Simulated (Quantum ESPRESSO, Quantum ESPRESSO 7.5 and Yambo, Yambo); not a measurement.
# Quasiparticle gap of Te2Mo (2H monolayer) in Yambo

Aim: the G0W0 gap of Te2Mo (2H monolayer) on PBE, step by step.

Main program and level: Quantum ESPRESSO 7.5 and Yambo 5.3.0; PBE and many-body steps on it, plane waves.

**Experimental background.**

- Gap 1.175 eV: optical gap, A:1s exciton energy at zero field; optical transmission; 4 K; monolayer (exfoliated monolayer encapsulated in hBN) (“Revealing exciton masses and dielectric properties of monolayer semiconductors with high magnetic fields”, 2019, pmc:6744484).

- Gap 1.352 ± 0.003 eV: free-particle direct gap at K; magneto-absorption of Rydberg excitons; 4 K; monolayer (exfoliated monolayer encapsulated in hBN; kappa assumed 4.4) (“Revealing exciton masses and dielectric properties of monolayer semiconductors with high magnetic fields”, 2019, pmc:6744484).

- Gap 1.9 eV: quasiparticle gap from dI/dV spectrum; scanning tunneling spectroscopy; 9 K; monolayer (MBE-grown monolayer on HOPG, 1H domain) on HOPG (“Electronic Janus lattice and kagome-like bands in coloring-triangular MoTe2 monolayers”, 2023, pmc:10562484).

- Gap 1.1 eV: direct optical gap (A exciton) from PL; photoluminescence; 300 K; monolayer (exfoliated monolayer on 90 nm SiO2/Si) on SiO2/Si (“Direct versus indirect band gap emission and exciton-exciton annihilation in atomically thin molybdenum ditelluride (MoTe2)”, 2016, arxiv:1602.03071).

## (1) Starting point

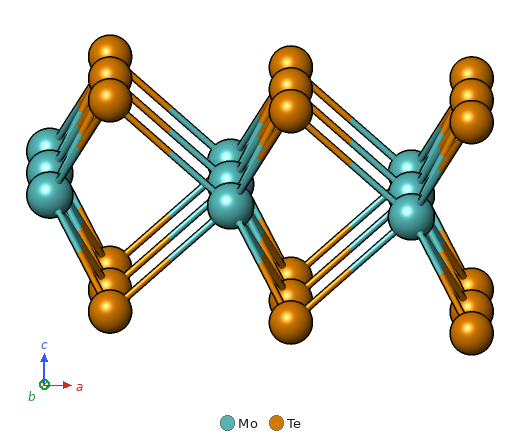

The starting structure, seen nearly edge on (molybdenum teal, tellurium orange). 3×3×1 cells are drawn.

The cell holds 3 atoms: 1 Mo and 2 Te. Its edges and angles: a = 3.560 Å, b = 3.560 Å, c = 17.000 Å, α = 90.0°, β = 90.0°, γ = 120.0°. Vacuum lies along c.

The structure was relaxed with PBE. The runs that relaxed it are not among those shown. Spin-orbit coupling is left out unless a step names it.

## (2) Ground state

This step: Quantum ESPRESSO 7.5; DFT, PBE, plane waves, norm-conserving pseudopotentials.

The ground-state density comes first.

Contents of pw.in:

```
&control
  calculation = 'scf'
  prefix = 'x'
  outdir = 'o'
  pseudo_dir = 'pseudo'
/
&system
  ibrav = 0
  nat = 3
  ntyp = 2
  ecutwfc = 88.0
  nbnd = 36
  force_symmorphic = .true.
/
&electrons
  conv_thr = 1e-10
  electron_maxstep = 80
  mixing_beta = 0.5
/
ATOMIC_SPECIES
  Mo 95.95 Mo.upf
  Te 127.6 Te.upf
CELL_PARAMETERS angstrom
  3.5599694128 0.0000000003 0.0000000000
  -1.7799847067 3.0830239480 0.0000000000
  0.0000000000 0.0000000000 17.0000000000
ATOMIC_POSITIONS crystal
  Mo 0.3333333333 0.6666666667 0.5000000000
  Te 0.6666666667 0.3333333333 0.6065206655
  Te 0.6666666667 0.3333333333 0.3934793345
K_POINTS automatic
  12 12 1 0 0 0
```

Run with:

```console
> OMP_NUM_THREADS=1 mpirun -n 8 pw.x -nk 8 -in pw.in > pw.out
```

The program printed:

```text
Program PWSCF v.7.5 starts

     This program is part of the open-source Quantum ESPRESSO suite
     for quantum simulation of materials; please cite
         "P. Giannozzi et al., J. Phys.:Condens. Matter 21 395502 (2009);
         "P. Giannozzi et al., J. Phys.:Condens. Matter 29 465901 (2017);
         "P. Giannozzi et al., J. Chem. Phys. 152 154105 (2020);
     in publications or presentations arising from this work. More details at
     Message from routine setup:
     using ibrav=0 with symmetry is DISCOURAGED, use correct ibrav instead

     G-vector sticks info

     bravais-lattice index     =            0
     lattice parameter (alat)  =       6.7274  a.u.
     unit-cell volume          =    1259.1245 (a.u.)^3
     number of atoms/cell      =            3
     number of atomic types    =            2
     number of electrons       =        62.00
     number of Kohn-Sham states=           36
     kinetic-energy cutoff     =      88.0000  Ry
     charge density cutoff     =     352.0000  Ry
     scf convergence threshold =      1.0E-10
     mixing beta               =       0.5000
     number of iterations used =            8  plain     mixing
     Exchange-correlation= PBE
                           (   1   4   3   4   0   0   0)

     celldm(1)=   6.727367  celldm(2)=   0.000000  celldm(3)=   0.000000
     celldm(4)=   0.000000  celldm(5)=   0.000000  celldm(6)=   0.000000

     crystal axes: (cart. coord. in units of alat)
               a(1) = (   1.000000   0.000000   0.000000 )
               a(2) = (  -0.500000   0.866025   0.000000 )
               a(3) = (   0.000000   0.000000   4.775322 )

     reciprocal axes: (cart. coord. in units 2 pi/alat)
               b(1) = (  1.000000  0.577350 -0.000000 )
               b(2) = ( -0.000000  1.154701  0.000000 )
               b(3) = (  0.000000 -0.000000  0.209410 )
     Pseudo is Norm-conserving + core correction, Zval = 14.0
     Generated using ONCVPSP code by D. R. Hamann
     Using radial grid of 1640 points,  6 beta functions with:
     Pseudo is Norm-conserving + core correction, Zval = 24.0
     Generated using ONCVPSP code by D. R. Hamann
     Using radial grid of 1294 points,  8 beta functions with:
     Mo               14.00    95.95000     Mo( 1.00)
     Te               24.00   127.60000     Te( 1.00)

     12 Sym. Ops. (no inversion) found

   Cartesian axes

     site n.     atom                  positions (alat units)
         1        Mo     tau(   1) = (  -0.0000000   0.5773503   2.3876610  )
         2        Te     tau(   2) = (   0.5000000   0.2886751   2.8963314  )
         3        Te     tau(   3) = (   0.5000000   0.2886751   1.8789905  )

     number of k points=    19
                       cart. coord. in units 2pi/alat
        k(    1) = (   0.0000000   0.0000000   0.0000000), wk =   0.0138889
        k(    2) = (  -0.0000000   0.0962250   0.0000000), wk =   0.0833333
        k(    3) = (  -0.0000000   0.1924501   0.0000000), wk =   0.0833333
        k(    4) = (  -0.0000000   0.2886751   0.0000000), wk =   0.0833333
        k(    5) = (  -0.0000000   0.3849002   0.0000000), wk =   0.0833333
        k(    6) = (  -0.0000000   0.4811252   0.0000000), wk =   0.0833333
        k(    7) = (   0.0000000  -0.5773503   0.0000000), wk =   0.0416667
        k(    8) = (   0.0833333   0.1443376   0.0000000), wk =   0.0833333
        k(    9) = (   0.0833333   0.2405626   0.0000000), wk =   0.1666667
        k(   10) = (   0.0833333   0.3367877   0.0000000), wk =   0.1666667
     [... 7 further rows ...]
        k(   18) = (   0.2500000   0.5292377   0.0000000), wk =   0.1666667
        k(   19) = (   0.3333333   0.5773503   0.0000000), wk =   0.0277778

     Dense  grid:   140309 G-vectors     FFT dimensions: (  45,  45, 192)

     Initial potential from superposition of free atoms

     starting charge      61.9982, renormalised to      62.0000
     Starting wfcs are   36 randomized atomic wfcs

     per-process dynamical memory:   124.4 Mb

     Self-consistent Calculation

     iteration #  1     ecut=    88.00 Ry     beta= 0.50

     Threshold (ethr) on eigenvalues was too large:
     Diagonalizing with lowered threshold

     total energy              =   -1262.54549839 Ry
     estimated scf accuracy    <       0.18688587 Ry

     iteration #  2     ecut=    88.00 Ry     beta= 0.50

     total energy              =   -1262.50543178 Ry
     estimated scf accuracy    <       0.53370643 Ry

     iteration #  3     ecut=    88.00 Ry     beta= 0.50

     total energy              =   -1262.59091727 Ry
     estimated scf accuracy    <       0.13070341 Ry

     iteration #  4     ecut=    88.00 Ry     beta= 0.50

     total energy              =   -1262.60238302 Ry
     estimated scf accuracy    <       0.00225264 Ry

     iteration #  5     ecut=    88.00 Ry     beta= 0.50

     total energy              =   -1262.60282279 Ry
     estimated scf accuracy    <       0.00057888 Ry

     iteration #  6     ecut=    88.00 Ry     beta= 0.50

     total energy              =   -1262.60283539 Ry
     estimated scf accuracy    <       0.00005576 Ry

     iteration #  7     ecut=    88.00 Ry     beta= 0.50

     total energy              =   -1262.60285063 Ry
     estimated scf accuracy    <       0.00001111 Ry

     iteration #  8     ecut=    88.00 Ry     beta= 0.50

     total energy              =   -1262.60285043 Ry
     estimated scf accuracy    <       0.00000184 Ry

     iteration #  9     ecut=    88.00 Ry     beta= 0.50

     total energy              =   -1262.60285111 Ry
     estimated scf accuracy    <       0.00000057 Ry

     iteration # 10     ecut=    88.00 Ry     beta= 0.50

     total energy              =   -1262.60285111 Ry
     estimated scf accuracy    <       0.00000009 Ry

     iteration # 11     ecut=    88.00 Ry     beta= 0.50

     total energy              =   -1262.60285114 Ry
     estimated scf accuracy    <          1.2E-09 Ry

     iteration # 12     ecut=    88.00 Ry     beta= 0.50

     total energy              =   -1262.60285114 Ry
     estimated scf accuracy    <          2.5E-10 Ry

     iteration # 13     ecut=    88.00 Ry     beta= 0.50

     End of self-consistent calculation

          k = 0.0000 0.0000 0.0000 ( 17453 PWs)   bands (ev):

  -156.5634-156.5634-106.6117-106.6117-106.6117-106.6117-106.5419-106.5418
   -58.1057 -33.9108 -33.9108 -33.9009 -33.9009 -33.8481 -33.8481 -33.8380
   -33.8380 -33.8258 -33.8177 -32.2460 -32.1206 -32.1206  -9.9033  -8.9840
    -2.2897   0.9034   0.9816   0.9816   1.7418   1.7418   2.1621   5.6313
     5.6313   5.8950   5.8950   6.7228

          k =-0.0000 0.0962 0.0000 ( 17477 PWs)   bands (ev):

  -156.5634-156.5634-106.6117-106.6117-106.6117-106.6117-106.5419-106.5418
   -58.1051 -33.9105 -33.9099 -33.9018 -33.8998 -33.8486 -33.8483 -33.8397
   -33.8381 -33.8254 -33.8170 -32.2419 -32.1289 -32.1221  -9.8106  -8.9193
    -2.1868   0.7203   0.7702   1.0580   1.6171   1.8272   2.1527   5.2464
     5.3578   5.6954   5.7120   6.8896

          k =-0.0000 0.1925 0.0000 ( 17487 PWs)   bands (ev):

  -156.5634-156.5634-106.6117-106.6117-106.6117-106.6117-106.5419-106.5418
   -58.1038 -33.9085 -33.9061 -33.9045 -33.8967 -33.8500 -33.8492 -33.8441
   -33.8385 -33.8239 -33.8153 -32.2308 -32.1514 -32.1263  -9.5415  -8.7318
    -1.9018   0.2027   0.3156   1.2741   1.3106   1.7856   2.0704   4.5439
     4.7532   5.2328   5.8886   7.2055

          k =-0.0000 0.2887 0.0000 ( 17539 PWs)   bands (ev):

     [... further k-points ...]

     highest occupied, lowest unoccupied level (ev):     2.6119    3.6828

!    total energy              =   -1262.60285114 Ry
     estimated scf accuracy    <          1.3E-12 Ry

     The total energy is the sum of the following terms:
     one-electron contribution =   -3694.92603186 Ry
     hartree contribution      =    1809.25704454 Ry
     xc contribution           =    -165.31559103 Ry
     ewald contribution        =     788.38172721 Ry

     convergence has been achieved in  13 iterations

     XML data file, charge density, pseudopotentials, collected wavefunctions

=------------------------------------------------------------------------------=
   JOB DONE.
=------------------------------------------------------------------------------=
```

Run time: 41 s. Hardware: 8 MPI ranks of Arm Neoverse V2, shared host; peak memory 1.5 GiB; 5.5 min of CPU time.

Numbers from this step:

```
total energy               : -17178.5869 eV
gap                        : 1.071 eV
k of the valence top       : 0.3333, 0.3333, 0
k of the conduction bottom : 0.3333, 0.3333, 0
least direct gap           : 1.071 eV
```

The gap is direct, at (0.333, 0.333, 0.000).

## (3) Bands along the symmetry lines

Levels along a band path, at the cheap level, show where the edges lie and whether the meshes to come will hold them.

Contents of pw.in:

```
&control
  calculation = 'bands'
  prefix = 'x'
  outdir = 'o'
  pseudo_dir = 'pseudo'
/
&system
  ibrav = 0
  nat = 3
  ntyp = 2
  ecutwfc = 88.0
  nbnd = 37
  force_symmorphic = .true.
/
&electrons
  conv_thr = 1e-9
  electron_maxstep = 80
  diago_full_acc = .true.
  diago_thr_init = 5e-6
/
ATOMIC_SPECIES
  Mo 95.95 Mo.upf
  Te 127.6 Te.upf
CELL_PARAMETERS angstrom
  3.5599694128 0.0000000003 0.0000000000
  -1.7799847067 3.0830239480 0.0000000000
  0.0000000000 0.0000000000 17.0000000000
ATOMIC_POSITIONS crystal
  Mo 0.3333333333 0.6666666667 0.5000000000
  Te 0.6666666667 0.3333333333 0.6065206655
  Te 0.6666666667 0.3333333333 0.3934793345
K_POINTS crystal
  25
  0.00000000 0.00000000 0.00000000 1
  0.06250000 0.00000000 0.00000000 1
  0.12500000 0.00000000 0.00000000 1
  0.18750000 0.00000000 0.00000000 1
  0.25000000 0.00000000 0.00000000 1
  0.31250000 0.00000000 0.00000000 1
  0.37500000 0.00000000 0.00000000 1
  0.43750000 0.00000000 0.00000000 1
  0.50000000 0.00000000 0.00000000 1
  0.47916667 0.04166667 0.00000000 1
  0.45833333 0.08333333 0.00000000 1
  0.43750000 0.12500000 0.00000000 1
  0.41666666 0.16666666 0.00000000 1
  0.39583333 0.20833333 0.00000000 1
  0.37500000 0.25000000 0.00000000 1
  0.35416666 0.29166666 0.00000000 1
  0.33333333 0.33333333 0.00000000 1
  0.29166666 0.29166666 0.00000000 1
  0.25000000 0.25000000 0.00000000 1
  0.20833333 0.20833333 0.00000000 1
  0.16666666 0.16666666 0.00000000 1
  0.12500000 0.12500000 0.00000000 1
  0.08333333 0.08333333 0.00000000 1
  0.04166667 0.04166667 0.00000000 1
  0.00000000 0.00000000 0.00000000 1
```

The program printed:

```text
[banner, memory and clock lines left out]
Program PWSCF v.7.5 starts

     Atomic positions and unit cell read from directory:
     o/x.save/

     Message from routine setup:
     using ibrav=0 with symmetry is DISCOURAGED, use correct ibrav instead

     G-vector sticks info

     bravais-lattice index     =            0
     lattice parameter (alat)  =       6.7274  a.u.
     unit-cell volume          =    1259.1245 (a.u.)^3
     number of atoms/cell      =            3
     number of atomic types    =            2
     number of electrons       =        62.00
     number of Kohn-Sham states=           37
     kinetic-energy cutoff     =      88.0000  Ry
     charge density cutoff     =     352.0000  Ry
     Exchange-correlation= PBE
                           (   1   4   3   4   0   0   0)

     celldm(1)=   6.727367  celldm(2)=   0.000000  celldm(3)=   0.000000
     celldm(4)=   0.000000  celldm(5)=   0.000000  celldm(6)=   0.000000

     crystal axes: (cart. coord. in units of alat)
               a(1) = (   1.000000   0.000000   0.000000 )
               a(2) = (  -0.500000   0.866025   0.000000 )
               a(3) = (   0.000000   0.000000   4.775322 )

     reciprocal axes: (cart. coord. in units 2 pi/alat)
               b(1) = (  1.000000  0.577350 -0.000000 )
               b(2) = ( -0.000000  1.154701  0.000000 )
               b(3) = (  0.000000 -0.000000  0.209410 )
     Pseudo is Norm-conserving + core correction, Zval = 14.0
     Generated using ONCVPSP code by D. R. Hamann
     Using radial grid of 1640 points,  6 beta functions with:
     Pseudo is Norm-conserving + core correction, Zval = 24.0
     Generated using ONCVPSP code by D. R. Hamann
     Using radial grid of 1294 points,  8 beta functions with:
     Mo               14.00    95.95000     Mo( 1.00)
     Te               24.00   127.60000     Te( 1.00)

     12 Sym. Ops. (no inversion) found

   Cartesian axes

     site n.     atom                  positions (alat units)
         1        Mo     tau(   1) = (  -0.0000000   0.5773503   2.3876610  )
         2        Te     tau(   2) = (   0.5000000   0.2886751   2.8963314  )
         3        Te     tau(   3) = (   0.5000000   0.2886751   1.8789905  )

     number of k points=    25
                       cart. coord. in units 2pi/alat
        k(    1) = (   0.0000000   0.0000000   0.0000000), wk =   0.0800000
        k(    2) = (   0.0625000   0.0360844   0.0000000), wk =   0.0800000
        k(    3) = (   0.1250000   0.0721688   0.0000000), wk =   0.0800000
[...]
[... 13 further rows ...]
        k(   24) = (   0.0416667   0.0721688   0.0000000), wk =   0.0800000
        k(   25) = (   0.0000000   0.0000000   0.0000000), wk =   0.0800000

     Dense  grid:   140309 G-vectors     FFT dimensions: (  45,  45, 192)

     The potential is recalculated from file :
     o/x.save/charge-density

     Starting wfcs are   36 randomized atomic wfcs +    1 random wfcs

     Band Structure Calculation

     End of band structure calculation

          k = 0.0000 0.0000 0.0000 ( 17453 PWs)   bands (ev):

  -156.5634-156.5634-106.6117-106.6117-106.6117-106.6117-106.5419-106.5418
   -58.1057 -33.9108 -33.9108 -33.9009 -33.9009 -33.8481 -33.8481 -33.8380
   -33.8380 -33.8258 -33.8177 -32.2460 -32.1206 -32.1206  -9.9033  -8.9840
    -2.2897   0.9034   0.9816   0.9816   1.7418   1.7418   2.1622   5.6313
     5.6313   5.8950   5.8950   6.7228   7.2560

          k = 0.0625 0.0361 0.0000 ( 17479 PWs)   bands (ev):

  -156.5634-156.5634-106.6117-106.6117-106.6117-106.6117-106.5419-106.5418
[...]
5.5592   5.6784   5.7791   6.8294   7.3227

          k = 0.1250 0.0722 0.0000 ( 17483 PWs)   bands (ev):

  -156.5634-156.5634-106.6117-106.6117-106.6117-106.6117-106.5419-106.5418
[...]
4.9515   5.4819   5.7958   7.0315   7.5140

[...]
k = 0.0417 0.0722 0.0000 ( 17478 PWs)   bands (ev):

  -156.5634-156.5634-106.6117-106.6117-106.6117-106.6117-106.5419-106.5418
[...]
5.4731   5.6931   5.7360   6.8571   7.3446

          k = 0.0000 0.0000 0.0000 ( 17453 PWs)   bands (ev):

  -156.5634-156.5634-106.6117-106.6117-106.6117-106.6117-106.5419-106.5418
[...]
-33.8380 -33.8258 -33.8177 -32.2460 -32.1206 -32.1206  -9.9033  -8.9840
    -2.2897   0.9034   0.9816   0.9816   1.7418   1.7418   2.1622   5.6313
     5.6313   5.8950   5.8950   6.7228   7.2560

     XML data file, pseudopotentials, collected wavefunctions
```

Wall time 9.2 s (8 MPI ranks); peak memory 1.2 GiB.

Numbers from this step:

| Item | Value |
| --- | --- |
| gap | 1.071 eV |
| k of the valence top | 0.3333, 0.3333, 0 |
| k of the conduction bottom | 0.3333, 0.3333, 0 |
| least direct gap | 1.071 eV |

The gap is 1.071 eV, as in the run before at this level.

Electronic bands along the path, in eV, zero at the top of the highest filled band:

```csv
point,band 28,band 29,band 30,band 31,band 32,band 33,band 34,band 35
Γ,-1.63,-0.87,-0.87,-0.45,3.02,3.02,3.28,3.28
M,-2.26,-1.63,-0.73,-0.32,1.38,1.71,3.24,3.61
K,-2.91,-2.90,-1.73,0.00,1.07,1.87,2.48,3.97
Γ,-1.63,-0.87,-0.87,-0.45,3.02,3.02,3.28,3.28
```

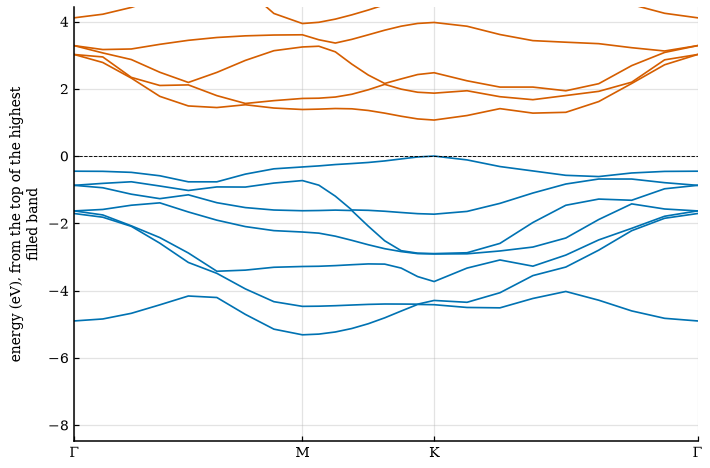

Electronic bands along the path; lines of filled and empty bands in two colours.

(Continued in part 2 of 3.)

[Paths, hosts, dates, memory and timing lines, banners, echoed tables and standing remarks are left out of the program output.]

[Logs are printed without paths, hosts, clocks, repeated set-up lines and the standing remarks that a program may print on its own settings, such as how far it seeks lower states.]

[Runs of the session that timed out or met a known fault of the program may be left out.]

[Hosts, paths, dates, database ids (printed as entryN), source tags and the programs' standing remarks are cut or masked in the printed files.]
